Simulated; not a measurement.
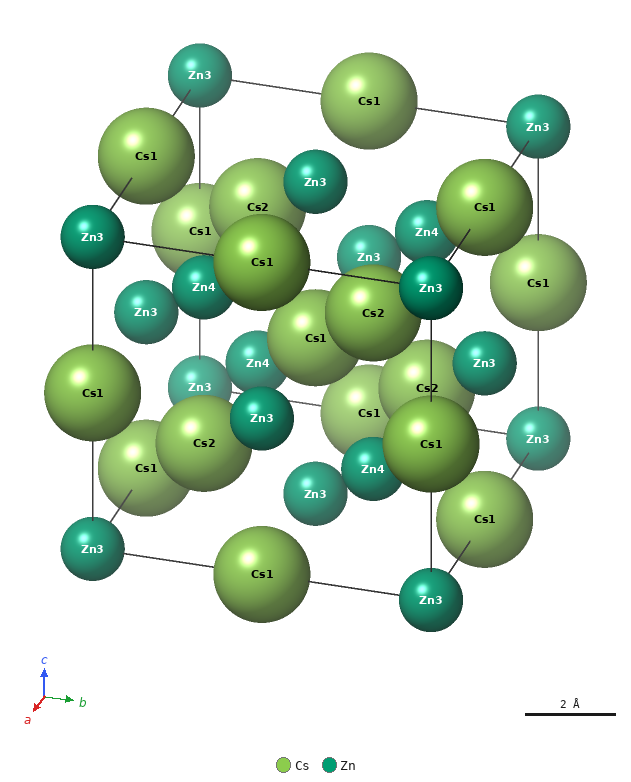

*The starting structure (spheres-only view of the cell 4 times as large as that of the calculation, set on its symmetry axes, seen at an oblique angle; atoms are numbered from 1 in the order of the input). An atom can appear more than once, as a periodic image.*

## Geometry relaxation of CsZn (part 1 of 2)

The run: geometry relaxation of CsZn (Fd-3m, 4 atoms in the cell). Method and program: DFT r2SCAN, scalar-relativistic, plane waves, PAW, no spin polarisation.

The structure was made by swapping elements on the sites of another compound; it need not be a known phase. It belongs to a series of runs on one base structure; here: Li -> Cs on all its sites, cell and atoms relaxed. Figures and captions count atoms from 1; the log counts them from 0 in places.

## Input file
```yaml
crystal:
  lattice:
    - [0.0, 3.9583672759, 3.9583672759]
    - [3.9583672759, 0.0, 3.9583672759]
    - [3.9583672759, 3.9583672759, 0.0]
  atoms:
    - { symbol: Cs, position: [0.5, 0.5, 0.5] }
    - { symbol: Cs, position: [0.75, 0.75, 0.75] }
    - { symbol: Zn, position: [0.0, 0.0, 0.0] }
    - { symbol: Zn, position: [0.25, 0.25, 0.25] }
basis:
  ecutwfc: 500
kpoints:
  mp_grid: { grid: [10, 10, 10] }
hamiltonian:
  xc: r2scan
scf:
  occupations: { method: gaussian, width: 0.1 }
output:
  forces: true
  stress: true
  eigenvalues: true
relax:
  adjacent_minimum: "off"
  f_tol: 0.01
  max_steps: 60
  cell: { stress_tol: 0.1 }
```

Launched with:
```bash
dft run input.yaml --threads 1 --pin off --max-ram 2560MiB --backend cpu --events-out ev --progress --plain --runs-dir out
```

## Log
```
Engine: dft, aarch64-unknown-linux-gnu
Pseudopotentials: kind: paw
Pseudopotential: Cs, paw, valence charge 9, recommended cutoff 500 eV (meta_gga), Cs.paw
Pseudopotential: Zn, paw, valence charge 12, recommended cutoff 500 eV (meta_gga), Zn.paw
Functional definition: r2SCAN
  parameter k0 = 0.174
  parameter k1 = 0.065
  parameter a1 = 4.9479
  exchange = r2scan_x(k0 = k0, k1 = k1, a1 = a1)
  correlation = r2scan_c
Crystal: 4 atoms, lattice volume = 124.045 Å³
Basis set: ecut = 500 eV, 3143 PW (Γ), exchange–correlation on 180×180×180 points (64 copies of the dense FFT grid, shifted against one another)
Bands: 26, of which v1, the nominal top of the filled ones, is band 21 counted from 1 (20 counted from 0)
Symmetry: 48 space group operations
Space group: Fd-3m (ITA 227), of the structure as read, at distance tolerance 5.0e-5 Å
k-points: 47 of 1000
Non-local potential: Cs, projectors of the file, l = 0: 3, l = 1: 2, l = 2: 2, l = 3: 2
Non-local potential: Zn, projectors of the file, l = 0: 2, l = 1: 2, l = 2: 3, l = 3: 1
PAW form: soft (Blöchl's): semilocal exchange-correlation on the pseudo side does not see the compensation charge
PAW frozen core: Cs, regenerated for the run's functional (the file was generated under x = pbe(κ = 0.804, μ = 0.2195149727645171), c = pbe(β = 0.06672455060314922))
PAW frozen core: Zn, regenerated for the run's functional (the file was generated under x = pbe(κ = 0.804, μ = 0.2195149727645171), c = pbe(β = 0.06672455060314922))
PAW one-centre angular grid: Cs, 302 points (default); XC on 160 Gauss nodes
PAW one-centre angular grid: Zn, 590 points (default); XC on 261 of its mesh's 2673 points in the sphere
Initial density: superposition of atomic densities (neutral atoms: chi_scale 0, normalization atom), corrected by the library's trained network
Initial wavefunctions: pseudopotential atomic-orbital guess
Functional: x = r2scan, c = r2scan; τ floored in thin density (d = 2e-4 eV/Å³)
SCF iter   1: F=—  HF=-18021.467241 eV  |F-HF|=—  |Δ(HF+E_count)|=         —  Δρ=1.09e-2  dr2=7.04e-2  dr2_τ=2.27e-3  ethr=1.77e-3  ⟨swp⟩=8.9  Hψ=6326  notcnv=0
preconditioner: auto → Kerker (q_TF=auto, 2.278 Å⁻¹)  [metal: Δε(μ)=0.024 eV  Ē_g=9.864 eV  σ=0.100 eV  W_gap=0.13  n_scr=26 (ndim 8)  ℏωp=20.6 eV  f_vac=0.000  D(μ)=4.57/eV (n_scr^D=26)]
SCF iter   2: F=—  HF=-18021.503872 eV  |F-HF|=—  |Δ(HF+E_count)|=   3.66e-2  Δρ=2.02e-3  dr2=3.38e-3  dr2_τ=4.53e-4  ethr=1.68e-4  ⟨swp⟩=2.0  Hψ=2514  notcnv=0  defer=13
SCF iter   3: F=—  HF=-18021.501479 eV  |F-HF|=—  |Δ(HF+E_count)|=   2.39e-3  Δρ=2.24e-3  dr2=3.52e-3  dr2_τ=1.05e-4  ethr=8.05e-6  ⟨swp⟩=2.0  Hψ=2071  notcnv=0  defer=13
SCF iter   4: F=—  HF=-18021.501798 eV  |F-HF|=—  |Δ(HF+E_count)|=   3.20e-4  Δρ=5.70e-4  dr2=3.06e-4  dr2_τ=9.45e-6  ethr=8.05e-6  ⟨swp⟩=3.0  Hψ=1935  notcnv=0  defer=13
SCF iter   5: F=—  HF=-18021.501946 eV  |F-HF|=—  |Δ(HF+E_count)|=   1.48e-4  Δρ=1.16e-4  dr2=1.65e-5  dr2_τ=4.46e-7  ethr=7.28e-7  ⟨swp⟩=2.0  Hψ=1880  notcnv=0  defer=13
SCF iter   6: F=—  HF=-18021.501996 eV  |F-HF|=—  |Δ(HF+E_count)|=   4.96e-5  Δρ=2.66e-5  dr2=1.25e-6  dr2_τ=1.48e-8  ethr=3.94e-8  ⟨swp⟩=2.0  Hψ=2124  notcnv=0  defer=13
SCF iter   7: F=—  HF=-18021.501996 eV  |F-HF|=—  |Δ(HF+E_count)|=   7.60e-7  Δρ=7.73e-6  dr2=2.58e-7  dr2_τ=7.79e-10  ethr=2.98e-9  ⟨swp⟩=2.4  Hψ=2103  notcnv=0  defer=13
SCF iter   8: F=-18021.501996 eV  HF=-18021.501996 eV  |F-HF|=7.67e-9  |Δ(HF+E_count)|=   6.91e-8  Δρ=2.53e-6  dr2=2.00e-8  dr2_τ=1.22e-10  ethr=2.38e-10  ⟨swp⟩=6.0  Hψ=5308  notcnv=0
SCF 1 converged in 8 iterations: F = -18021.501996 eV  dr2 = 2.00e-8
  greatest PAW one-centre occupation: 0.982 electrons in one spin orbital (limit 2), on the Zn atom at site 3 (counted from 0), in its partial waves of l = 2
relax step   1: F+E_penalty+E_count = -18021.50199636 eV  Δ(F+E_penalty+E_count) = +0.000e0 eV  max|allowed force component| = 4.178e-17 eV/Å  Δτ_max = 0.0000 Å  P = +3.544 GPa  Ω = 124.045 Å³  (8 SCF iters, dr2 threshold 1.00e-7 eV, accepted)
Crystal: 4 atoms, lattice volume = 135.960 Å³
Basis set: ecut = 500 eV, 3479 PW (Γ), exchange–correlation on 180×180×180 points (64 copies of the dense FFT grid, shifted against one another)
Initial density: handed on by an earlier stage of this run
Initial wavefunctions: those handed on with the density
iter 1 solved again at ethr=5.15e-5 eV; its pass at ethr=3.10e-3 eV (dr2=2.16e-2 eV) is discarded
SCF iter   1: F=—  HF=-18021.410315 eV  |F-HF|=—  |Δ(HF+E_count)|=         —  Δρ=4.36e-3  dr2=2.22e-2  dr2_τ=3.39e-2  ethr=5.15e-5  ⟨swp⟩=1.6  Hψ=8186  notcnv=0
preconditioner: auto → Kerker (q_TF=auto, 2.243 Å⁻¹)  [metal: Δε(μ)=0.008 eV  Ē_g=9.702 eV  σ=0.100 eV  W_gap=0.04  n_scr=26 (ndim 8)  ℏωp=19.6 eV  f_vac=0.000  D(μ)=5.36/eV (n_scr^D=58)]
SCF iter   2: F=—  HF=-18021.690605 eV  |F-HF|=—  |Δ(HF+E_count)|=   2.80e-1  Δρ=1.70e-3  dr2=6.81e-3  dr2_τ=7.05e-5  ethr=5.15e-5  ⟨swp⟩=2.0  Hψ=2445  notcnv=0
SCF iter   3: F=—  HF=-18021.688821 eV  |F-HF|=—  |Δ(HF+E_count)|=   1.78e-3  Δρ=1.15e-3  dr2=5.35e-3  dr2_τ=8.48e-6  ethr=1.62e-5  ⟨swp⟩=2.0  Hψ=2068  notcnv=0
SCF iter   4: F=—  HF=-18021.687229 eV  |F-HF|=—  |Δ(HF+E_count)|=   1.59e-3  Δρ=6.91e-4  dr2=5.00e-4  dr2_τ=1.59e-5  ethr=1.27e-5  ⟨swp⟩=2.0  Hψ=1824  notcnv=0
SCF iter   5: F=—  HF=-18021.687205 eV  |F-HF|=—  |Δ(HF+E_count)|=   2.45e-5  Δρ=2.19e-4  dr2=9.24e-5  dr2_τ=4.86e-7  ethr=1.19e-6  ⟨swp⟩=2.0  Hψ=1843  notcnv=0
SCF iter   6: F=—  HF=-18021.687246 eV  |F-HF|=—  |Δ(HF+E_count)|=   4.10e-5  Δρ=4.88e-5  dr2=1.30e-5  dr2_τ=8.51e-8  ethr=2.20e-7  ⟨swp⟩=2.0  Hψ=2212  notcnv=0
SCF iter   7: F=—  HF=-18021.687243 eV  |F-HF|=—  |Δ(HF+E_count)|=   2.34e-6  Δρ=2.69e-5  dr2=1.30e-6  dr2_τ=9.30e-9  ethr=3.10e-8  ⟨swp⟩=3.0  Hψ=2143  notcnv=0
SCF iter   8: F=-18021.687244 eV  HF=-18021.687244 eV  |F-HF|=3.78e-8  |Δ(HF+E_count)|=   2.76e-7  Δρ=5.97e-6  dr2=3.76e-8  dr2_τ=5.52e-10  ethr=9.52e-10  ⟨swp⟩=8.6  Hψ=7103  notcnv=0
SCF 2 converged in 8 iterations: F = -18021.687244 eV  dr2 = 3.76e-8
  greatest PAW one-centre occupation: 0.983 electrons in one spin orbital (limit 2), on the Zn atom at site 3 (counted from 0), in its partial waves of l = 2
relax step   2: F+E_penalty+E_count = -18021.68724374 eV  Δ(F+E_penalty+E_count) = -1.852e-1 eV  max|allowed force component| = 1.121e-16 eV/Å  Δτ_max = 0.0000 Å  P = +1.622 GPa  Ω = 135.960 Å³  energy of the carried Pulay correction = -8.612e-4 eV  (8 SCF iters, dr2 threshold 4.00e-7 eV, accepted)
Crystal: 4 atoms, lattice volume = 147.932 Å³
Basis set: ecut = 500 eV, 3719 PW (Γ), exchange–correlation on 180×180×180 points (64 copies of the dense FFT grid, shifted against one another)
iter 1 solved again at ethr=3.88e-5 eV; its pass at ethr=3.10e-3 eV (dr2=1.63e-2 eV) is discarded
SCF iter   1: F=—  HF=-18021.517380 eV  |F-HF|=—  |Δ(HF+E_count)|=         —  Δρ=3.57e-3  dr2=1.64e-2  dr2_τ=2.78e-2  ethr=3.88e-5  ⟨swp⟩=2.0  Hψ=9064  notcnv=0
preconditioner: auto → Kerker (q_TF=auto, 2.212 Å⁻¹)  [metal: Δε(μ)=0.028 eV  Ē_g=9.568 eV  σ=0.100 eV  W_gap=0.16  n_scr=26 (ndim 8)  ℏωp=18.8 eV  f_vac=0.000  D(μ)=5.75/eV (n_scr^D=58)]
SCF iter   2: F=—  HF=-18021.762650 eV  |F-HF|=—  |Δ(HF+E_count)|=   2.45e-1  Δρ=1.47e-3  dr2=6.07e-3  dr2_τ=5.57e-5  ethr=3.88e-5  ⟨swp⟩=3.0  Hψ=2817  notcnv=0
SCF iter   3: F=—  HF=-18021.761322 eV  |F-HF|=—  |Δ(HF+E_count)|=   1.33e-3  Δρ=9.93e-4  dr2=4.55e-3  dr2_τ=6.87e-6  ethr=1.45e-5  ⟨swp⟩=2.0  Hψ=2076  notcnv=0
SCF iter   4: F=—  HF=-18021.759977 eV  |F-HF|=—  |Δ(HF+E_count)|=   1.34e-3  Δρ=6.61e-4  dr2=4.57e-4  dr2_τ=1.31e-5  ethr=1.08e-5  ⟨swp⟩=2.1  Hψ=1828  notcnv=0
SCF iter   5: F=—  HF=-18021.759981 eV  |F-HF|=—  |Δ(HF+E_count)|=   3.31e-6  Δρ=1.42e-4  dr2=9.06e-5  dr2_τ=5.54e-7  ethr=1.09e-6  ⟨swp⟩=3.0  Hψ=2739  notcnv=0
SCF iter   6: F=—  HF=-18021.760009 eV  |F-HF|=—  |Δ(HF+E_count)|=   2.87e-5  Δρ=3.80e-5  dr2=8.84e-6  dr2_τ=4.90e-8  ethr=2.16e-7  ⟨swp⟩=2.8  Hψ=2236  notcnv=0
SCF iter   7: F=—  HF=-18021.760008 eV  |F-HF|=—  |Δ(HF+E_count)|=   1.34e-6  Δρ=3.02e-5  dr2=9.69e-7  dr2_τ=1.09e-8  ethr=2.10e-8  ⟨swp⟩=2.2  Hψ=2188  notcnv=0
SCF iter   8: F=-18021.760009 eV  HF=-18021.760009 eV  |F-HF|=5.02e-8  |Δ(HF+E_count)|=   6.13e-7  Δρ=6.37e-6  dr2=8.43e-8  dr2_τ=2.06e-9  ethr=9.52e-10  ⟨swp⟩=9.1  Hψ=7568  notcnv=0
SCF 3 converged in 8 iterations: F = -18021.760009 eV  dr2 = 8.43e-8
relax step   3: F+E_penalty+E_count = -18021.76000860 eV  Δ(F+E_penalty+E_count) = -7.276e-2 eV  max|allowed force component| = 2.559e-17 eV/Å  Δτ_max = 0.0000 Å  P = +0.443 GPa  Ω = 147.932 Å³  energy of the carried Pulay correction = -1.651e-3 eV  (8 SCF iters, dr2 threshold 4.00e-7 eV, accepted)
Crystal: 4 atoms, lattice volume = 152.997 Å³
Basis set: ecut = 500 eV, 3839 PW (Γ), exchange–correlation on 180×180×180 points (64 copies of the dense FFT grid, shifted against one another)
iter 1 solved again at ethr=3.64e-6 eV; its pass at ethr=3.10e-3 eV (dr2=1.53e-3 eV) is discarded
SCF iter   1: F=—  HF=-18021.729678 eV  |F-HF|=—  |Δ(HF+E_count)|=         —  Δρ=1.27e-3  dr2=2.22e-3  dr2_τ=4.25e-3  ethr=3.64e-6  ⟨swp⟩=2.3  Hψ=8755  notcnv=0
eigensolver tolerance schedule calibrated: the retry pair's looser diagonalisation under-reported the residual by θ = 0.31 (0.11/decade); ethr = c·dr2/N_el runs at the constant in force after the calibration composes with the one it found (an armed cap, an earlier calibration), c = 8.9e-2
preconditioner: auto → Kerker (q_TF=auto, 2.199 Å⁻¹)  [metal: Δε(μ)=0.016 eV  Ē_g=9.459 eV  σ=0.100 eV  W_gap=0.09  n_scr=26 (ndim 8)  ℏωp=18.5 eV  f_vac=0.000  D(μ)=6.06/eV (n_scr^D=58)]
SCF iter   2: F=—  HF=-18021.768402 eV  |F-HF|=—  |Δ(HF+E_count)|=   3.87e-2  Δρ=5.47e-4  dr2=9.55e-4  dr2_τ=6.78e-6  ethr=3.64e-6  ⟨swp⟩=3.0  Hψ=2918  notcnv=0
SCF iter   3: F=—  HF=-18021.768224 eV  |F-HF|=—  |Δ(HF+E_count)|=   1.78e-4  Δρ=3.75e-4  dr2=6.73e-4  dr2_τ=1.06e-6  ethr=2.02e-6  ⟨swp⟩=2.0  Hψ=1692  notcnv=0
SCF iter   4: F=—  HF=-18021.768031 eV  |F-HF|=—  |Δ(HF+E_count)|=   1.93e-4  Δρ=2.63e-4  dr2=7.15e-5  dr2_τ=1.71e-6  ethr=1.42e-6  ⟨swp⟩=2.0  Hψ=1844  notcnv=0
SCF iter   5: F=—  HF=-18021.768065 eV  |F-HF|=—  |Δ(HF+E_count)|=   3.45e-5  Δρ=5.41e-5  dr2=1.65e-5  dr2_τ=8.64e-8  ethr=1.51e-7  ⟨swp⟩=3.8  Hψ=2926  notcnv=0
SCF iter   6: F=—  HF=-18021.768063 eV  |F-HF|=—  |Δ(HF+E_count)|=   2.10e-6  Δρ=1.31e-5  dr2=8.18e-7  dr2_τ=5.32e-9  ethr=3.48e-8  ⟨swp⟩=2.7  Hψ=2175  notcnv=0
SCF iter   7: F=-18021.768063 eV  HF=-18021.768063 eV  |F-HF|=1.16e-7  |Δ(HF+E_count)|=   5.73e-8  Δρ=1.24e-5  dr2=1.36e-7  dr2_τ=2.91e-9  ethr=8.46e-10  ⟨swp⟩=8.4  Hψ=7315  notcnv=0
SCF 4 converged in 7 iterations: F = -18021.768063 eV  dr2 = 1.36e-7
relax step   4: F+E_penalty+E_count = -18021.76806316 eV  Δ(F+E_penalty+E_count) = -8.055e-3 eV  max|allowed force component| = 4.048e-17 eV/Å  Δτ_max = 0.0000 Å  P = +0.099 GPa  Ω = 152.997 Å³  energy of the carried Pulay correction = -1.965e-3 eV  (7 SCF iters, dr2 threshold 4.00e-7 eV, accepted)
Initial wavefunctions: pseudopotential atomic-orbital guess (no wavefunctions were taken with the density)
iter 1 solved again at ethr=1.34e-6 eV; its pass at ethr=3.10e-3 eV (dr2=5.61e-4 eV) is discarded
SCF iter   1: F=—  HF=-18021.767878 eV  |F-HF|=—  |Δ(HF+E_count)|=         —  Δρ=4.14e-4  dr2=2.66e-5  dr2_τ=8.91e-6  ethr=1.34e-6  ⟨swp⟩=2.4  Hψ=8537  notcnv=0
preconditioner: auto → Kerker (q_TF=auto, 2.199 Å⁻¹)  [metal: Δε(μ)=0.015 eV  Ē_g=9.422 eV  σ=0.100 eV  W_gap=0.08  n_scr=26 (ndim 8)  ℏωp=18.5 eV  f_vac=0.000  D(μ)=6.04/eV (n_scr^D=58)]
SCF iter   2: F=—  HF=-18021.770980 eV  |F-HF|=—  |Δ(HF+E_count)|=   3.10e-3  Δρ=3.29e-4  dr2=5.82e-5  dr2_τ=1.85e-5  ethr=6.33e-8  ⟨swp⟩=2.0  Hψ=2167  notcnv=0
SCF iter   3: F=—  HF=-18021.771915 eV  |F-HF|=—  |Δ(HF+E_count)|=   9.35e-4  Δρ=9.15e-5  dr2=2.62e-6  dr2_τ=2.94e-6  ethr=6.33e-8  ⟨swp⟩=2.0  Hψ=2061  notcnv=0
SCF iter   4: F=—  HF=-18021.772121 eV  |F-HF|=—  |Δ(HF+E_count)|=   2.06e-4  Δρ=9.99e-6  dr2=1.72e-7  dr2_τ=1.36e-8  ethr=6.25e-9  ⟨swp⟩=2.0  Hψ=2138  notcnv=0
SCF iter   5: F=—  HF=-18021.772122 eV  |F-HF|=—  |Δ(HF+E_count)|=   8.14e-7  Δρ=3.60e-6  dr2=3.65e-8  dr2_τ=8.69e-10  ethr=4.10e-10  ⟨swp⟩=2.0  Hψ=1838  notcnv=0
SCF iter   6: F=—  HF=-18021.772122 eV  |F-HF|=—  |Δ(HF+E_count)|=   5.15e-8  Δρ=1.53e-6  dr2=1.14e-8  dr2_τ=6.73e-11  ethr=8.69e-11  ⟨swp⟩=2.7  Hψ=1889  notcnv=0
SCF iter   7: F=—  HF=-18021.772122 eV  |F-HF|=—  |Δ(HF+E_count)|=  6.88e-10  Δρ=3.57e-7  dr2=2.19e-10  dr2_τ=1.05e-11  ethr=2.72e-11  ⟨swp⟩=2.3  Hψ=2051  notcnv=0
SCF iter   8: F=-18021.772122 eV  HF=-18021.772122 eV  |F-HF|=3.64e-11  |Δ(HF+E_count)|=  8.19e-10  Δρ=1.07e-7  dr2=2.03e-11  dr2_τ=7.42e-13  ethr=1.00e-12  ⟨swp⟩=4.4  Hψ=4454  notcnv=0
SCF 5 converged in 8 iterations: F = -18021.772122 eV  dr2 = 2.03e-11
relax step   5: F+E_penalty+E_count = -18021.77212211 eV  Δ(F+E_penalty+E_count) = -4.059e-3 eV  max|allowed force component| = 2.024e-17 eV/Å  Δτ_max = 0.0000 Å  P = +0.117 GPa  Ω = 152.997 Å³  stress off target by 1.17e-1 GPa  SCF on the basis re-selected at this cell (its energy is not comparable with the rows above)  (8 SCF iters)
basis re-selected at this cell: Δ(F+E_penalty+E_count) = -4.059e-3 eV, ΔP = +0.019 GPa vs the last step (what re-selecting the basis moved, of the pressure what is left beyond the Pulay correction that the steps carried, after the strain that the cell walked since its last selection, with what the two solves' SCF thresholds leave and, on support functions, any second-order correction that the steps lacked; it is no measure of the basis error at this ecutwfc). This SCF's stress stands 1.17e-1 GPa from its target on what of the cell is left free (relax.cell.stress_tol is 1.00e-1 GPa) and its largest allowed force component is 2.02e-17 eV/Å (relax.f_tol is 1.00e-2 eV/Å): not within both, so this SCF does not close the relaxation
Crystal: 4 atoms, lattice volume = 154.797 Å³
iter 1 solved again at ethr=2.30e-7 eV; its pass at ethr=3.10e-3 eV (dr2=9.68e-5 eV) is discarded
```

Cost: the r2SCAN cell relaxation behind this (4 atoms in its input) took 3.1 min of wall time on one thread of Arm Neoverse V1, with a peak memory of 0.91 GiB. The host was shared, and the program was a development build.
